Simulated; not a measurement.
# PH+ (doublet): correlated methods under varied settings at distance P1–H2 = 3.148 Å

What do other methods and options give for PH+ (doublet) at this geometry, and how long do they take?

Program: an electronic-structure code, Gaussian basis. Level of theory: the settings change from run to run. These are calculated values, not measurements.

27 further runs of the same task are left out: 1 for a known fault of the program, 20 that didn't finish, 6 set aside as unsound or not needed.

## Step 1: What is computed

The geometry derives from a PBE0/def2-TZVP stationary point (not a proven minimum). One bond is set to the value named and the two fragments are kept rigid.

2 atoms, charge 1, spin multiplicity 2.

Atoms are counted from 1 here; the program's logs count them from 0.

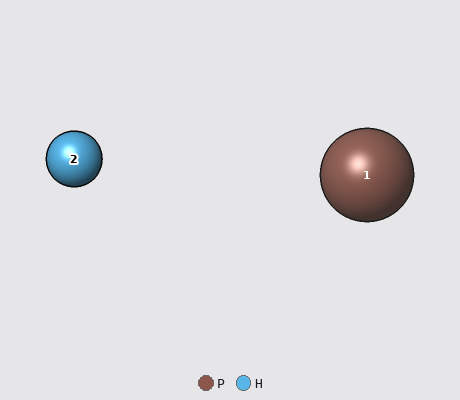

The geometry (phosphorus brown, hydrogen blue); atoms are numbered from 1 in the order of the file.

## Step 2: CASCI(7,6)/STO-3G

in.yaml reads:

```yaml
crystal:
  periodic: [false, false, false]
  atoms:
    - {symbol: P, position_ang: [0.000000, 0.000000, 0.000000]}
    - {symbol: H, position_ang: [0.000000, 0.000000, 3.148000]}
basis:
  gaussian: {orbitals: STO-3G}
total_charge: 1
magnetization: {spin_polarized: false, initial_magnetization: 1}
correlation: {active_space: {window: {electrons: 7, orbitals: 6}, fixed_orbitals: true, states: [{multiplicity: 2, weights: [0.5, 0.5]}, {multiplicity: 4, weights: [1]}], root: 0}}
output: {forces: true}
```

Launch:

```bash
dft run in.yaml --threads 1 --pin off --events-out ev --progress --plain --max-ram 2393MiB
```

The log of the run:

```text
Functional definition: HF
  name "HF"
  cite "Fock, Z. Phys. 61, 126 (1930) doi:10.1007/BF01340294"
  parent pbe
  exchange = exact_x
  correlation = 0
139 factors; integrals over basis functions are off by at most 2.0e-8 eV
mean field evaluation 1: about -9167.0480 eV, gradient 7.1e0 eV
mean field evaluation 2: about -9167.0469 eV, gradient 7.1e0 eV
mean field evaluation 4: about -9166.5577 eV, gradient 8.3e0 eV
mean field evaluation 8: about -9167.6245 eV, gradient 2.5e-4 eV
mean field evaluation 16: about -9165.5089 eV, gradient 2.1e-2 eV
mean field evaluation 32: about -9170.2812 eV, gradient 6.4e-1 eV
mean field evaluation 64: about -9165.5432 eV, gradient 3.2e-1 eV
mean field evaluation 96: about -9170.2441 eV, gradient 7.0e-3 eV
mean field -9170.28322656 eV, -337.0016927349 hartree, gradient 4.9e-6 eV, S^2 0.750000; 11 other end points of the search recorded, 0 dependent functions left out
reference -9170.28322656 eV, -337.0016927349 hartree; 8, 7 occupied and 2, 3 virtual orbitals, 139 factors
state -9173.14909179 eV, -337.1070113395 hartree
state -9173.14296766 eV, -337.1067862817 hartree
state -9173.12322639 eV, -337.1060608034 hartree
the calculation of the forces begins
Total energy: -9173.14909179 eV, -337.1070113395 hartree
Atom 0 at     0.000000     0.000000     0.000000 Å, force    -0.000000     0.000000     0.152874 eV/Å
Atom 1 at     0.000000     0.000000     3.148000 Å, force     0.000000    -0.000000    -0.152874 eV/Å
Dipole moment:     0.000000     0.000000    -0.182638 e Å
```

It took 0.15 s on 1 thread of Arm Neoverse V1, shared host.

From the report: 76 determinants; active occupations (of the averaged states) 2.00, 1.97, 1.02, 0.76, 0.76, 0.50.

## Step 3: CCSD/cc-pVTZ

in.yaml reads:

```yaml
crystal:
  periodic: [false, false, false]
  atoms:
    - {symbol: P, position_ang: [0.000000, 0.000000, 0.000000]}
    - {symbol: H, position_ang: [0.000000, 0.000000, 3.148000]}
basis:
  gaussian: {orbitals: cc-pVTZ}
total_charge: 1
magnetization: {spin_polarized: true, initial_magnetization: 1}
hamiltonian: {xc: {name: PBE0}, pseudopotentials: {relativity: scalar}}
correlation: {method: ccsd, electrons: valence}
output: {forces: true}
```

The command is unchanged.

The log of the run (excerpt; [...] marks lines left out):

```text
Functional definition: PBE0
  name "PBE0"
  cite "Adamo & Barone, J. Chem. Phys. 110, 6158 (1999) doi:10.1063/1.478522"
  cite "Perdew, Burke & Ernzerhof, Phys. Rev. Lett. 77, 3865 (1996) doi:10.1103/PhysRevLett.77.3865"
  parent pbe
[...]
260 factors; integrals over basis functions are off by at most 1.7e-3 eV
[...]
mean field -9306.16702747 eV, -341.9953303131 hartree, gradient 1.9e-6 eV, S^2 1.757050; 8 other end points of the search recorded, 0 dependent functions left out
5 core orbitals not correlated: weight in the atoms' cores, before any rotation towards them, 1.000 or more for the frozen orbitals, at most 0.000 for the correlated occupied ones
reference -9294.54035064 eV, -341.5680578202 hartree; 3, 2 occupied and 40, 41 virtual orbitals, 260 factors
second order -1.84887543 eV of doubles, -0.22963069 eV of singles
cycle   1  -2.43975183 eV  change   -3.7e-1 eV  update   5.9e-2
[...]
cycle  22  -2.64684442 eV  change   -2.4e-8 eV  update   2.2e-8
[...]
Total energy: -9297.18719506 eV, -341.6653275585 hartree
Relativity: scalar
Atom 0 at     0.000000     0.000000     0.000000 Å, force    -0.000000    -0.000000     0.195347 eV/Å
Atom 1 at     0.000000     0.000000     3.148000 Å, force     0.000000     0.000000    -0.195347 eV/Å
Dipole moment:    -0.000000    -0.000000    -0.063725 e Å
```

Run time: 6.5 s. Hardware: 1 thread of Arm Neoverse V1, shared host.

From the report: ⟨S²⟩ of the determinant 1.757 (pure doublet: 0.75); correlation -2.6468 eV; T1 0.073; largest double amplitude 0.10. The determinant is far from a pure spin state, so its energy mixes those of several spin states (harmless only where they are near-degenerate, as at dissociation). The orbitals are Kohn-Sham ones, so correlation energy and T1 don't compare with those on Hartree-Fock orbitals.

## Step 4: MRCISD+Q(5,6)/6-31G*

in.yaml reads:

```yaml
crystal:
  periodic: [false, false, false]
  atoms:
    - {symbol: P, position_ang: [0.000000, 0.000000, 0.000000]}
    - {symbol: H, position_ang: [0.000000, 0.000000, 3.148000]}
basis:
  gaussian: {orbitals: "6-31G*"}
total_charge: 1
magnetization: {spin_polarized: false, initial_magnetization: 1}
correlation: {method: fic_mrcisd_q, electrons: all, active_space: {window: {electrons: 5, orbitals: 6}}}
```

Launched as before.

The log of the run (excerpt; [...] marks lines left out):

```text
Functional definition: HF
  name "HF"
  cite "Fock, Z. Phys. 61, 126 (1930) doi:10.1007/BF01340294"
  parent pbe
[...]
200 factors; integrals over basis functions are off by at most 6.5e-5 eV
[...]
mean field -9272.13555431 eV, -340.7446967416 hartree, gradient 2.3e-6 eV, S^2 0.750000; 11 other end points of the search recorded, 0 dependent functions left out
reference -9272.13555431 eV, -340.7446967416 hartree; 8, 7 occupied and 13, 14 virtual orbitals, 200 factors
state -9274.98162625 eV, -340.8492879564 hartree
contracted CI cycle   1: correlation 0.00000000 eV, 0.0000000000 hartree, residual 1.24e1 eV
contracted CI cycle   2: correlation -1.42486564 eV, -0.0523628466 hartree, residual 2.60e0 eV
contracted CI cycle   3: correlation -1.47658539 eV, -0.0542635121 hartree, residual 4.83e-1 eV
contracted CI cycle   4: correlation -1.47852262 eV, -0.0543347040 hartree, residual 8.91e-2 eV
contracted CI cycle   5: correlation -1.47861048 eV, -0.0543379328 hartree, residual 1.84e-2 eV
contracted CI cycle   6: correlation -1.47861416 eV, -0.0543380680 hartree, residual 4.13e-3 eV
contracted CI cycle   7: correlation -1.47861430 eV, -0.0543380733 hartree, residual 7.08e-4 eV
state -9274.98162625 eV, -340.8492879564 hartree; corrected -9276.50473895 eV, -340.9052613158 hartree
Total energy: -9276.50473895 eV, -340.9052613158 hartree
```

Run time: 2.2 s. Hardware: 1 thread of Arm Neoverse V1, shared host.

From the report: 148 determinants; active occupations 1.96, 1.27, 1.00, 0.72, 0.04, 0.01.

## Step 5: BCCD/cc-pVTZ-DK

in.yaml reads:

```yaml
crystal:
  periodic: [false, false, false]
  atoms:
    - {symbol: P, position_ang: [0.000000, 0.000000, 0.000000]}
    - {symbol: H, position_ang: [0.000000, 0.000000, 3.148000]}
basis:
  gaussian: {orbitals: cc-pVTZ-DK}
total_charge: 1
magnetization: {spin_polarized: true, initial_magnetization: 1}
hamiltonian: {xc: {name: B3LYP}}
correlation: {method: bccd, electrons: valence}
accuracy: high
output: {forces: true}
```

The command is unchanged.

The log of the run (excerpt; [...] marks lines left out):

```text
Functional definition: B3LYP
  name "B3LYP"
  cite "Stephens, Devlin, Chabalowski & Frisch, J. Phys. Chem. 98, 11623 (1994) doi:10.1021/j100096a001"
  cite "Becke, Phys. Rev. A 38, 3098 (1988) doi:10.1103/PhysRevA.38.3098"
  cite "Lee, Yang & Parr, Phys. Rev. B 37, 785 (1988) doi:10.1103/PhysRevB.37.785"
  cite "Vosko, Wilk & Nusair, Can. J. Phys. 58, 1200 (1980) doi:10.1139/p80-159"
[...]
536 factors; integrals over basis functions are off by at most 4.0e-9 eV
[...]
mean field -9312.91567792 eV, -342.2433386427 hartree, gradient 1.7e-8 eV, S^2 1.755154; 10 other end points of the search recorded, 0 dependent functions left out
5 core orbitals not correlated: weight in the atoms' cores, before any rotation towards them, 1.000 or more for the frozen orbitals, at most 0.000 for the correlated occupied ones
reference -9296.77235261 eV, -341.6500823797 hartree; 3, 2 occupied and 40, 41 virtual orbitals, 536 factors
second order -1.86827289 eV of doubles, -0.29487696 eV of singles
cycle   1  -2.57019202 eV  change   -4.1e-1 eV  update   6.0e-2
[...]
cycle  31  -2.74064710 eV  change  -2.7e-10 eV  update  3.7e-10
[...]
Total energy: -9299.51299971 eV, -341.7507993031 hartree
Relativity: scalar
Atom 0 at     0.000000     0.000000     0.000000 Å, force    -0.000000    -0.000000     0.196931 eV/Å
Atom 1 at     0.000000     0.000000     3.148000 Å, force    -0.000000    -0.000000    -0.196931 eV/Å
Dipole moment:     0.000000    -0.000000    -0.061372 e Å
```

It took 20 s on 1 thread of Arm Neoverse V1, shared host.

From the report: ⟨S²⟩ of the determinant 1.755 (pure doublet: 0.75); correlation -2.7406 eV; largest double amplitude 0.10. The determinant is far from a pure spin state, so its energy mixes those of several spin states (harmless only where they are near-degenerate, as at dissociation).

## Step 6: CCSDT(Q) on UHF/cc-pVTZ-DK

Changes to in.yaml since step 5:

```diff
@@ -9,5 +9,2 @@
 magnetization: {spin_polarized: true, initial_magnetization: 1}
-hamiltonian: {xc: {name: B3LYP}}
-correlation: {method: bccd, electrons: valence}
-accuracy: high
-output: {forces: true}
+correlation: {method: ccsdt_q, electrons: valence}
```

Same command.

The log of the run (excerpt; [...] marks lines left out):

```text
Functional definition: HF
  name "HF"
  cite "Fock, Z. Phys. 61, 126 (1930) doi:10.1007/BF01340294"
  parent pbe
[...]
445 factors; integrals over basis functions are off by at most 2.2e-7 eV
[...]
mean field -9297.32326655 eV, -341.6703280936 hartree, gradient 9.3e-10 eV, S^2 1.763307; 21 other end points of the search recorded, 0 dependent functions left out
determinant -9297.32326655 eV, -341.6703280936 hartree, with singles and doubles -9299.62111642 eV, -341.7547725188 hartree
determinant -9297.29942194 eV, -341.6694518204 hartree, with singles and doubles -9299.60753566 eV, -341.7542734350 hartree
determinant -9296.93203112 eV, -341.6559504567 hartree, with singles and doubles -9299.21872909 eV, -341.7399850572 hartree
determinant -9296.90359315 eV, -341.6549053805 hartree, with singles and doubles -9299.20008804 eV, -341.7393000111 hartree
[...]
determinant -9296.93203112 eV, -341.6559504567 hartree, with singles and doubles -9299.19819939 eV, -341.7392306045 hartree
determinant -9296.90359315 eV, -341.6549053805 hartree, with singles and doubles -9299.18843625 eV, -341.7388718158 hartree
determinant -9294.34214593 eV, -341.5607739315 hartree, with singles and doubles -9298.86555055 eV, -341.7270059853 hartree
5 core orbitals not correlated: weight in the atoms' cores, before any rotation towards them, 1.000 or more for the frozen orbitals, at most 0.000 for the correlated occupied ones
reference -9297.32326655 eV, -341.6703280936 hartree; 3, 2 occupied and 40, 41 virtual orbitals, 445 factors
second order -1.71860931 eV of doubles, -0.00000000 eV of singles
cycle   1  -2.09572006 eV  change   -3.8e-1 eV  update   5.4e-2
[...]
cycle  30  -2.36000548 eV  change    6.9e-8 eV  update   1.7e-7
perturbative correction -0.00942204 eV, -0.0003462535 hartree
Total energy: -9299.69269407 eV, -341.7574029488 hartree
Relativity: scalar
```

It took 18 s on 1 thread of Arm Neoverse V1, shared host.

From the report: ⟨S²⟩ of the determinant 1.763 (pure doublet: 0.75); correlation -2.3694 eV; T1 0.015; largest double amplitude 0.26. The determinant is far from a pure spin state, so its energy mixes those of several spin states (harmless only where they are near-degenerate, as at dissociation).

## Step 7: All runs side by side

```csv
level,correlated,functions,energy (eV),time
"CASCI(7,6)/STO-3G (lowest root of an average)",,10,-9173.1491,0.15 s
"CCSD/cc-pVTZ (on PBE0 orbitals, relativity set)",valence,48,-9297.1872,6.5 s
"MRCISD+Q(5,6)/6-31G*",all,21,-9276.5047,2.2 s
BCCD/cc-pVTZ-DK (on B3LYP orbitals),valence,48,-9299.5130,20 s
CCSDT(Q) on UHF/cc-pVTZ-DK,valence,48,-9299.6927,18 s
```

## Step 8: Results

| quantity | value |
| --- | --- |
| runs | 5 |
| quickest | CASCI(7,6)/STO-3G (lowest root of an average), 0.15 s |
| slowest | BCCD/cc-pVTZ-DK (on B3LYP orbitals), 20 s |

Total energies in different bases, with other cores or another treatment of relativity can't be set against each other. BCCD/cc-pVTZ-DK (on B3LYP orbitals) took 130 times as long as CASCI(7,6)/STO-3G (lowest root of an average); the jobs differ in more than the method.
